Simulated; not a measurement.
# How the valence spectrum of SrCl₂ changes with photon energy

SrCl₂ (space group Fm3̄m, No. 225), with a = 6.977 Å. Computed with PBEsol (a plane-wave cutoff of 420 eV and 6 × 6 × 6 k-points); the density of states was taken on 12 × 12 × 12 k-points. Each shell's density of states is weighted with its atomic cross section and its angular factor (linearly polarised light, analyser at 0°) and broadened (Gaussian of 0.1 eV, Lorentzian of 0.1 eV growing by 0.08 eV per eV of depth).

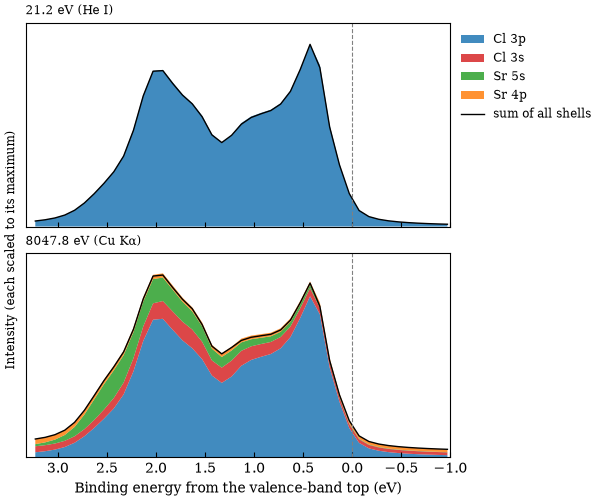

At 21.2 eV the plotted intensity is Cl 3p alone. At 8047.8 eV the plotted intensity is mostly Cl 3p (73 %) with Cl 3s (11 %) and Sr 5s (11 %). The share of Cl 3s grows the most on going to the higher photon energy. Between 21.2 and 8047.8 eV the cross section per electron falls by a factor of 2.0 × 10⁶ for Cl 3p and of 5800 for Sr 5s. Other strong lines lie outside the plot: Cl 3s at 12.6 eV (with 8047.8 eV photons) and Sr 4p at 14.8 eV (with 8047.8 eV photons). With the lifetime broadening chosen here, their tails reach into the plot and count in the shares.

The levels are Kohn–Sham ones, so measured peaks can lie elsewhere, and satellites and background are missing.

Cost of the run (SCF, bands and DOS, PBEsol, SrCl2, 3 atoms, k-mesh 6×6×6, cutoff 420 eV, dense mesh 12×12×12): 3.5 s of wall time on 4 threads of Arm Neoverse V2, shared host.
